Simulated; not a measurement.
# MgF2 (P4_2/mnm): Na_Mg, q = −1

Wanted: the geometry of Na_Mg at charge −1 in MgF2 (P4_2/mnm), and the states that it brings. We take a cell of 72 host atoms with 1 Mg taken out and 1 Na put in.

Main program and level: unnamed code; plane-wave PAW DFT, PBEsol; relaxation and single points of a defect supercell at fixed charge in a uniform background.

## Step 1: The starting structure

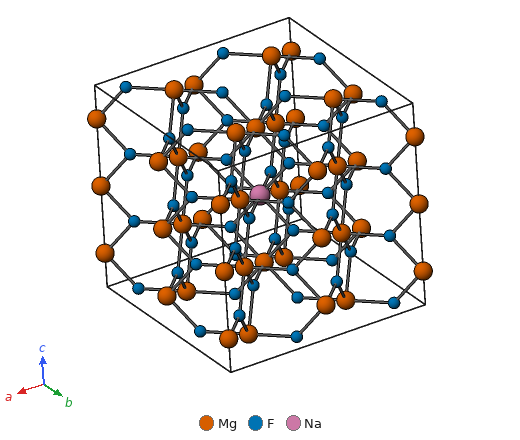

Start, viewed from a free direction; magnesium orange, fluorine blue, sodium pink. Some periodic images of atoms are drawn too.

The cell holds 72 atoms: 23 Mg, 48 F and 1 Na. Cell: a = 9.279 Å, b = 9.279 Å, c = 9.191 Å, α = 90.0°, β = 90.0°, γ = 90.0°. It derives from MgF2 (space group P4_2/mnm). Nearest the centre at fractional (0.500, 0.500, 0.667): Na68 at 0.00 Å, F15 at 1.99 Å, F71 at 1.99 Å, F28 at 2.00 Å, F54 at 2.00 Å, F34 at 2.00 Å, F48 at 2.00 Å, Mg62 at 3.06 Å. The cell carries charge −1.

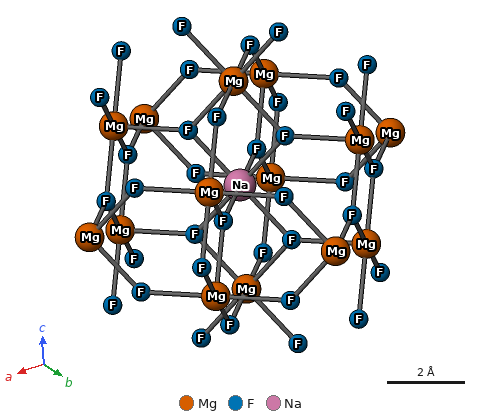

The atoms within 5 Å of the centre.

Coordinates:

```xyz
72
Lattice="9.2787 0.0000 0.0000 0.0000 9.2787 0.0000 0.0000 0.0000 9.1909" Properties=species:S:1:pos:R:3 pbc="T T T"
Mg    2.3197    2.3197    1.5318
Mg    0.0000    0.0000    0.0000
F     3.2315    3.2315    0.0000
F     3.7276    0.9118    1.5318
F     1.4079    1.4079    0.0000
F     0.9118    3.7276    1.5318
Mg    2.3197    2.3197    4.5955
Mg    0.0000    0.0000    3.0636
F     3.2315    3.2315    3.0636
F     3.7276    0.9118    4.5955
F     1.4079    1.4079    3.0636
F     0.9118    3.7276    4.5955
Mg    2.3197    2.3197    7.6591
Mg    0.0000    0.0000    6.1273
F     3.2315    3.2315    6.1273
F     3.7276    0.9118    7.6591
F     1.4079    1.4079    6.1273
F     0.9118    3.7276    7.6591
Mg    2.3197    6.9591    1.5318
Mg    0.0000    4.6394    0.0000
F     3.2315    7.8709    0.0000
F     3.7276    5.5512    1.5318
F     1.4079    6.0472    0.0000
F     0.9118    8.3669    1.5318
Mg    2.3197    6.9591    4.5955
Mg    0.0000    4.6394    3.0636
F     3.2315    7.8709    3.0636
F     3.7276    5.5512    4.5955
F     1.4079    6.0472    3.0636
F     0.9118    8.3669    4.5955
Mg    2.3197    6.9591    7.6591
Mg    0.0000    4.6394    6.1273
F     3.2315    7.8709    6.1273
F     3.7276    5.5512    7.6591
F     1.4079    6.0472    6.1273
F     0.9118    8.3669    7.6591
Mg    6.9591    2.3197    1.5318
Mg    4.6394    0.0000    0.0000
F     7.8709    3.2315    0.0000
F     8.3669    0.9118    1.5318
F     6.0472    1.4079    0.0000
F     5.5512    3.7276    1.5318
Mg    6.9591    2.3197    4.5955
Mg    4.6394    0.0000    3.0636
F     7.8709    3.2315    3.0636
F     8.3669    0.9118    4.5955
F     6.0472    1.4079    3.0636
F     5.5512    3.7276    4.5955
Mg    6.9591    2.3197    7.6591
Mg    4.6394    0.0000    6.1273
F     7.8709    3.2315    6.1273
F     8.3669    0.9118    7.6591
F     6.0472    1.4079    6.1273
F     5.5512    3.7276    7.6591
Mg    6.9591    6.9591    1.5318
Mg    4.6394    4.6394    0.0000
F     7.8709    7.8709    0.0000
F     8.3669    5.5512    1.5318
F     6.0472    6.0472    0.0000
F     5.5512    8.3669    1.5318
Mg    6.9591    6.9591    4.5955
Mg    4.6394    4.6394    3.0636
F     7.8709    7.8709    3.0636
F     8.3669    5.5512    4.5955
F     6.0472    6.0472    3.0636
F     5.5512    8.3669    4.5955
Mg    6.9591    6.9591    7.6591
Na    4.6394    4.6394    6.1273
F     7.8709    7.8709    6.1273
F     8.3669    5.5512    7.6591
F     6.0472    6.0472    6.1273
F     5.5512    8.3669    7.6591
```

Screening for the image-charge correction: ε∞ = (2.03, 2.03, 2.06), ε0 = (5.73, 5.73, 4.84), from a response run on this crystal (DFPT, PBEsol) at that run's own cell.

The cell's shortest repeat is 9.2 Å.

## Step 2: Geometry, PBEsol

Random displacements of about 0.05 Å break the site symmetry at the start, so that the relaxation can reach a distorted minimum if there is one. Forces are taken at one point at (¼, ¼, ¼). The cell holds 1 electron more than the neutral one, with a uniform background that keeps it neutral on the whole.

qm1.relax/input.yaml

```yaml
crystal:
  lattice:
    - [4.63936861, 0.0, 0.0]
    - [0.0, 4.63936861, 0.0]
    - [0.0, 0.0, 3.06364118]
  atoms:
    - { symbol: Mg, position: [0.5, 0.5, 0.5] }
    - { symbol: Mg, position: [0.0, 0.0, 0.0] }
    - { symbol: F, position: [0.69653738, 0.69653738, 0.0] }
    - { symbol: F, position: [0.80346262, 0.19653738, 0.5] }
    - { symbol: F, position: [0.30346262, 0.30346262, 0.0] }
    - { symbol: F, position: [0.19653738, 0.80346262, 0.5] }
  supercell: [2, 2, 3]
  defects: [{ substitution: { at: 67, symbol: Na } }]
total_charge: -1
basis:
  ecutwfc: 420
  xc_grid: 2
hamiltonian:
  xc: pbesol
  pseudopotentials: { kind: paw, paw: { folder: soft_1 }, xc_functional: pbe }
kpoints:
  mp_grid: { grid: [1, 1, 1], shift: [0.25, 0.25, 0.25] }
scf:
  occupations: { method: fixed }
  max_iter: 100
output:
  forces: true
  charged_corrections: { epsilon: [2.03, 2.03, 2.06], static_epsilon: [5.73, 5.73, 4.84] }
relax:
  f_tol: 0.02
  max_steps: 80
  random_displacement: { amplitude: 0.05, seed: 2030 }
checkpoint:
  write: "../qm1.relax.run"
  compress: false
  write_wavefunctions: true
  write_every: 100000
```

The run is started by

```bash
dft run input.yaml --threads 4 --pin off --max-ram 15073MiB --backend cpu --events-out ev --progress --plain --runs-dir out
```

Numbers of over 12 decimals in the logs are rounded to 6 here.

Output:

```text
[... repeated set-up lines and file paths are left out, and long positions are rounded to six places ...]
Engine: dft, aarch64-unknown-linux-gnu
Pseudopotentials: kind: paw
Pseudopotential: Mg, paw, valence charge 10, recommended cutoff 420 eV (normal), soft_1/Mg.paw
Pseudopotential: F, paw, valence charge 7, recommended cutoff 420 eV (normal), soft_1/F.paw
Pseudopotential: Na, paw, valence charge 9, recommended cutoff 420 eV (normal), soft_1/Na.paw
Functional definition: PBEsol
  exchange = pbesol_x
  correlation = pbesol_c
Crystal: 72 atoms, lattice volume = 791.292 Å³
Basis set: ecut = 420 eV, 15483 PW (Γ), exchange–correlation on 128×128×128 points (8 copies of the dense FFT grid, shifted against one another)
Bands: 360, of which v1, the nominal top of the filled ones, is band 288 counted from 1 (287 counted from 0)
Symmetry: 1 space group operations
k-points: 1
Non-local potential: Mg, projectors of the file, l = 0: 3, l = 1: 2, l = 2: 1
Non-local potential: F, projectors of the file, l = 0: 2, l = 1: 2, l = 2: 1
Non-local potential: Na, projectors of the file, l = 0: 3, l = 1: 2, l = 2: 1
PAW form: soft (Blöchl's): semilocal exchange-correlation on the pseudo side does not see the compensation charge
PAW frozen core: Mg, regenerated for the run's functional, and the local potential with it (the file was generated under x = pbe(κ = 0.804, μ = 0.219515), c = pbe(β = 0.066725))
PAW frozen core: F, regenerated for the run's functional, and the local potential with it (the file was generated under x = pbe(κ = 0.804, μ = 0.219515), c = pbe(β = 0.066725))
PAW frozen core: Na, regenerated for the run's functional, and the local potential with it (the file was generated under x = pbe(κ = 0.804, μ = 0.219515), c = pbe(β = 0.066725))
PAW one-centre angular grid: Mg, 110 points (default); XC on 64 Gauss nodes
PAW one-centre angular grid: F, 110 points (default); XC on 64 Gauss nodes
PAW one-centre angular grid: Na, 110 points (default); XC on 64 Gauss nodes
Initial density: superposition of atomic densities (chi_scale 0.1, normalization cell, long waves kept (reshape's long-wave potential 0.07 eV rms))
Initial wavefunctions: pseudopotential atomic-orbital guess
Functional: x = pbesol(κ = 0.804, μ = 0.123457), c = pbesol(β = 0.046)
SCF iter   1: F=—  HF=-84011.077427 eV  |F-HF|=—  |Δ(HF+E_count)|=         —  Δρ=1.18e-1  dr2=7.38e1  ethr=3.10e-3  ⟨swp⟩=5.0  Hψ=1065  notcnv=0  defer=69
preconditioner: auto → Resta (q_TF=auto, 2.588 Å⁻¹)  ε∞=3.0  [insulator: Δε(μ)=6.068 eV  Ē_g=18.364 eV  n_scr=250 (ndim 8)  ℏωp=25.9 eV  f_vac=0.004  ε∞_Penn≈3.0]
SCF iter   2: F=—  HF=-83988.433235 eV  |F-HF|=—  |Δ(HF+E_count)|=    2.26e1  Δρ=4.69e-2  dr2=1.55e1  ethr=3.10e-3  ⟨swp⟩=3.0  Hψ=656  notcnv=0  defer=69
SCF iter   3: F=—  HF=-83985.386731 eV  |F-HF|=—  |Δ(HF+E_count)|=    3.05e0  Δρ=1.85e-2  dr2=3.07e0  ethr=2.68e-3  ⟨swp⟩=2.0  Hψ=559  notcnv=0  defer=70
SCF iter   4: F=—  HF=-83984.633322 eV  |F-HF|=—  |Δ(HF+E_count)|=   7.53e-1  Δρ=4.12e-3  dr2=1.71e-1  ethr=5.32e-4  ⟨swp⟩=3.0  Hψ=676  notcnv=0  defer=68
SCF iter   5: F=—  HF=-83984.631494 eV  |F-HF|=—  |Δ(HF+E_count)|=   1.83e-3  Δρ=1.45e-3  dr2=1.22e-2  ethr=2.97e-5  ⟨swp⟩=3.0  Hψ=450  notcnv=0  defer=70
SCF iter   6: F=—  HF=-83984.641608 eV  |F-HF|=—  |Δ(HF+E_count)|=   1.01e-2  Δρ=1.09e-3  dr2=5.10e-3  ethr=2.12e-6  ⟨swp⟩=2.0  Hψ=489  notcnv=0  defer=70
SCF iter   7: F=—  HF=-83984.642513 eV  |F-HF|=—  |Δ(HF+E_count)|=   9.06e-4  Δρ=1.45e-4  dr2=1.05e-4  ethr=8.86e-7  ⟨swp⟩=2.0  Hψ=557  notcnv=0  defer=70
SCF iter   8: F=—  HF=-83984.642718 eV  |F-HF|=—  |Δ(HF+E_count)|=   2.04e-4  Δρ=3.57e-5  dr2=5.68e-6  ethr=1.82e-8  ⟨swp⟩=2.0  Hψ=649  notcnv=0  defer=70
SCF iter   9: F=-83984.642721 eV  HF=-83984.642721 eV  |F-HF|=1.56e-7  |Δ(HF+E_count)|=   3.02e-6  Δρ=1.37e-5  dr2=8.98e-7  ethr=9.86e-10  ⟨swp⟩=4.0  Hψ=1076  notcnv=0
SCF 1 converged in 9 iterations: F = -83984.642721 eV  dr2 = 8.98e-7
  greatest PAW one-centre occupation: 1.000 electrons in one spin orbital (limit 2), on the Na atom at site 67 (counted from 0), in its partial waves of l = 1
relax step   1: F+E_penalty+E_count = -83984.64272091 eV  Δ(F+E_penalty+E_count) = +0.000e0 eV  max|allowed force component| = 1.708e0 eV/Å  Δτ_max = 0.0000 Å  (9 SCF iters, dr2 threshold 1.00e-5 eV, accepted)
[... the SCF cycles and remarks between the steps are left out from here to the last step ...]
relax step   2: F+E_penalty+E_count = -83985.56233101 eV  Δ(F+E_penalty+E_count) = -9.196e-1 eV  max|allowed force component| = 1.027e0 eV/Å  Δτ_max = 0.0823 Å  (5 SCF iters, dr2 threshold 1.00e-4 eV, accepted)
relax step   3: F+E_penalty+E_count = -83986.24283917 eV  Δ(F+E_penalty+E_count) = -6.805e-1 eV  max|allowed force component| = 5.135e-2 eV/Å  Δτ_max = 0.1699 Å  (5 SCF iters, dr2 threshold 6.60e-5 eV, accepted)
relax step   4: F+E_penalty+E_count = -83986.24284779 eV  Δ(F+E_penalty+E_count) = -8.621e-6 eV  max|allowed force component| = 5.168e-2 eV/Å  Δτ_max = 0.0000 Å  (4 SCF iters, accepted)
SCF iter   1: F=—  HF=-83986.242666 eV  |F-HF|=—  |Δ(HF+E_count)|=         —  Δρ=7.20e-4  dr2=1.63e-3  ethr=2.76e-6  ⟨swp⟩=5.0  Hψ=694  notcnv=0  defer=70
SCF iter   2: F=—  HF=-83986.242414 eV  |F-HF|=—  |Δ(HF+E_count)|=   2.52e-4  Δρ=3.71e-4  dr2=4.52e-4  ethr=2.84e-7  ⟨swp⟩=2.0  Hψ=445  notcnv=0  defer=70
SCF iter   3: F=—  HF=-83986.242349 eV  |F-HF|=—  |Δ(HF+E_count)|=   6.49e-5  Δρ=4.73e-5  dr2=1.10e-5  ethr=7.84e-8  ⟨swp⟩=2.0  Hψ=557  notcnv=0  defer=68
SCF iter   4: F=—  HF=-83986.244137 eV  |F-HF|=—  |Δ(HF+E_count)|=   1.79e-3  Δρ=2.21e-5  dr2=2.11e-6  ethr=1.90e-9  ⟨swp⟩=2.0  Hψ=557  notcnv=0  defer=68
SCF iter   5: F=—  HF=-83986.244137 eV  |F-HF|=—  |Δ(HF+E_count)|=   7.32e-8  Δρ=7.76e-6  dr2=2.95e-7  ethr=3.67e-10  ⟨swp⟩=2.0  Hψ=465  notcnv=0  defer=68
SCF iter   6: F=-83986.244137 eV  HF=-83986.244137 eV  |F-HF|=1.20e-8  |Δ(HF+E_count)|=   2.22e-8  Δρ=2.62e-6  dr2=3.51e-8  ethr=1.74e-11  ⟨swp⟩=4.0  Hψ=1108  notcnv=0
SCF 5 converged in 6 iterations: F = -83986.244137 eV  dr2 = 3.51e-8
relax step   5: F+E_penalty+E_count = -83986.24413667 eV  Δ(F+E_penalty+E_count) = -1.289e-3 eV  max|allowed force component| = 3.863e-3 eV/Å  Δτ_max = 0.0089 Å  (6 SCF iters, accepted)
NSCF: frozen V_eff on 1 k-points
the band table was solved once a step of the walk had ended and its energy, with any forces and stress, was formed, with the checks that follow a solve (1508 applications of the Hamiltonian). They found nothing against the state; [...]
SCF converged after 6 iterations
Free energy (F): -83986.244137 eV
Harris-Foulkes:  -83986.244137 eV  (|F-HF|=1.20e-8)
Internal energy: -83986.244137 eV  (E = F + TS)
E sigma→0 (E₀):  -83986.244137 eV
Fermi energy:    2.280838 eV
--- Per-component energies (eV) ---
  E_band       = -9758.841572
  E_kinetic    = 11306.709201
  E_local      = -66226.718703  (includes V_loc(G=0)·N_el)
  E_nonlocal   = 8975.421423
  E_hartree    = 23169.850807
  E_xc         = -4327.442113
  E_vxc        = -5589.706660  (∫ρ·V_xc dr)
  E_paw        = -16468.033390  (= ΣΔE_a)
  E_vpaw       = -4564.280947  (= ΣTr[D̂ρ^β])
  E_aug_tail   = 0.029800  (compensation charges beyond the density's cutoff)
  E_ewald      = -40419.506937
  E_core_change = 3.445775  (= ΣΔE_core)
  E_smearing   = -0.000000  (= −TS)
  E_closure    = -0.000000  (closes the sum)
  E_deformation_potential = -12.814892  (in the stress; not in F)
  Σ components = -83986.244137   (vs F -83986.244137, Δ=0.00e0)
--- Forces (eV/Å), atoms counted from 1 ---
  atom   1  Mg    -0.00236562    -0.00068713    -0.00021087
  atom   2  Mg     0.00089953    -0.00080725    -0.00008414
  [... 12 atoms left out ...]
  atom  15  F      0.00103687    -0.00039936     0.00013804
  [... 12 atoms left out ...]
  atom  28  F     -0.00305592     0.00208029    -0.00005885
  [... 5 atoms left out ...]
  atom  34  F     -0.00277181     0.00185819     0.00120110
  atom  35  F      0.00104794    -0.00044109    -0.00014646
  [... 12 atoms left out ...]
  atom  48  F      0.00296025    -0.00270249     0.00120130
  [... 5 atoms left out ...]
  atom  54  F      0.00146739    -0.00153356    -0.00059291
  [... 1 atom left out ...]
  atom  56  Mg     0.00088933     0.00034152     0.00294065
  [... 5 atoms left out ...]
  atom  62  Mg    -0.00001580    -0.00080396    -0.00386329
  [... 5 atoms left out ...]
  atom  68  Na    -0.00114937     0.00004648    -0.00017845
  [... 2 atoms left out ...]
  atom  71  F      0.00011494     0.00088760    -0.00116523
  [... 1 atom left out ...]
  max |Σ_I F_I| component: 6.52e-5 eV/Å
--- Charged-cell corrections in eV (Makov–Payne, q = -1.000 e, ε = [5.730, 5.730, 4.840]) ---
  F (periodic)     = -83986.244137  (uncorrected; the corrections below are reported, never added to it)
  E_corr1          = +0.406973  (monopole, q²α_M/2ε̄L, of the cell on which ε is isotropic)
  F Makov-Payne    = -83985.837164  (F + E_corr1; no measured alignment; for a localised charge, not one spread in a band: unchecked)
  no potential alignment in this run, which stands beside a crystal: run the host's input off dft write-host-input, and read the two finished runs by dft place-levels (neither reads a slab, a wire or a sheet, whose cell leaves a vacuum)
--- Band table (eV) ---
  k-point 0: bands = ["-68.4781", "-68.4769", "-68.4742", "-68.4740", [... 352 left out ...] "17.7962", "17.8064", "17.8437", "17.8911"]
--- Relaxed structure (5 steps of the walk, 5 accepted, 0 SCFs on fresh bases) ---
  F+E_penalty+E_count = -83986.24413667 eV   max|allowed force component| = 3.863e-3 eV/Å
  atoms:
    - { symbol: Mg, position: [0.249903, 0.250203, 0.165698] }
    - { symbol: Mg, position: [-0.000282, 5.075061800657761e-5, -0.000821] }
    [... 12 atoms left out ...]
    - { symbol: F, position: [0.337707, 0.338128, 0.665701] }
    [... 12 atoms left out ...]
    - { symbol: F, position: [0.394577, 0.605311, 0.479648] }
    [... 5 atoms left out ...]
    - { symbol: F, position: [0.394580, 0.605292, 0.851743] }
    - { symbol: F, position: [0.150097, 0.653020, 0.665714] }
    [... 12 atoms left out ...]
    - { symbol: F, position: [0.604937, 0.394760, 0.479525] }
    [... 5 atoms left out ...]
    - { symbol: F, position: [0.604959, 0.394740, 0.851845] }
    [... 1 atom left out ...]
    - { symbol: Mg, position: [0.499730, 0.500043, -0.001716] }
    [... 5 atoms left out ...]
    - { symbol: Mg, position: [0.499724, 0.500080, 0.333108] }
    [... 5 atoms left out ...]
    - { symbol: Na, position: [0.499838, 0.499973, 0.665695] }
    [... 2 atoms left out ...]
    - { symbol: F, position: [0.661779, 0.661969, 0.665697] }
    [... 1 atom left out ...]
```

Run time: 65 s. Hardware: 4 threads of Arm Neoverse V1, shared host; peak memory 1.8 GiB.

Step by step:

```tsv
step	energy less that of the first step (eV)	largest force component (eV/Å)
1	0.0000	1.7079
2	-0.9196	1.0274
3	-1.6001	0.0514
4	-1.6001	0.0517
5	-1.6014	0.0039
```

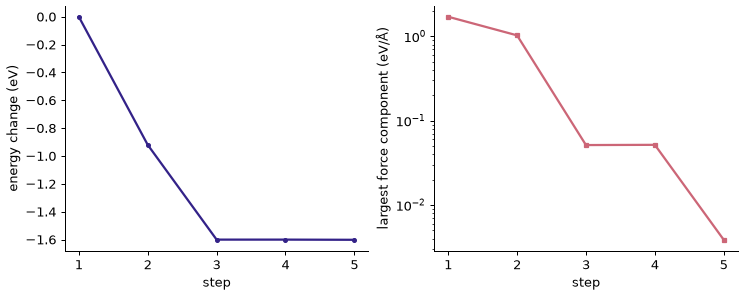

Energy and largest force along the relaxation.

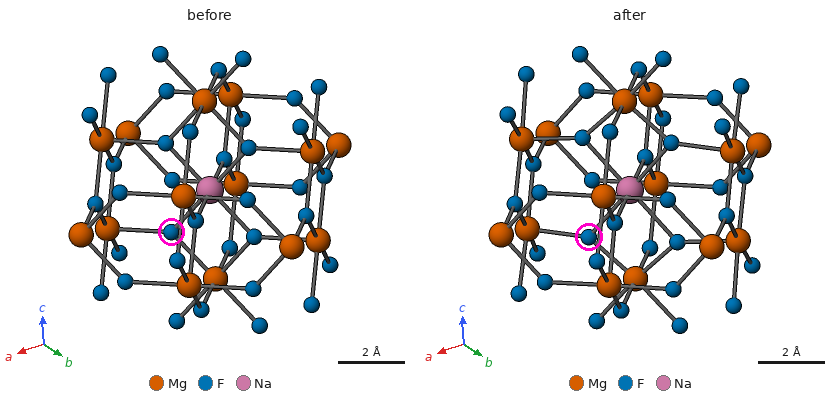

Before and after: the atoms that start within 5 Å of the centre. F48, which moves most, is ringed if it is among them.

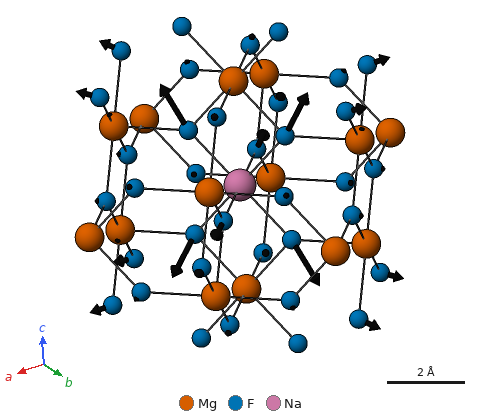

Displacements in the relaxation from the typed sites near the centre, exaggerated, the mean shift taken out; the longest in the cell stands for 0.20 Å.

The atoms that moved most (Å, from the sites as typed, ahead of the random displacement, the mean shift of all atoms taken out):

```tsv
atom	dx	dy	dz	length
F48	0.064	-0.065	-0.179	0.201
F54	0.064	-0.065	0.179	0.201
F28	-0.064	0.065	-0.178	0.200
F34	-0.064	0.065	0.178	0.200
F71	0.096	0.095	0.000	0.134
F15	-0.096	-0.095	0.000	0.134
F47	0.038	-0.054	-0.022	0.070
F41	0.038	-0.054	0.022	0.070
```

The largest force component ends at 0.0039 eV/Å, within the tolerance of 0.02 eV/Å. The energy fell by 1.60 eV, counted from the randomly displaced start.

Neighbours of Na68 at the end:

```tsv
atom	distance (Å)
F71	2.125
F15	2.126
F48	2.198
F54	2.198
F34	2.198
F28	2.198
Mg62	3.057
Mg56	3.057
```

(Continued in part 2 of 2.)

[Logs are printed without paths, hosts, clocks, repeated set-up lines and the standing remarks that a program may print on its own settings, such as how far it seeks lower states.]

[Hosts, paths, dates, database ids (printed as entryN), source tags and the programs' standing remarks are cut or masked in the printed files.]

[A defect's name tells the site on which it was built; relaxed atoms can leave that site.]

[For some hosts the program warned that the k-mesh of the response run may be too coarse for force constants and the static dielectric constant; such warnings are not shown here.]
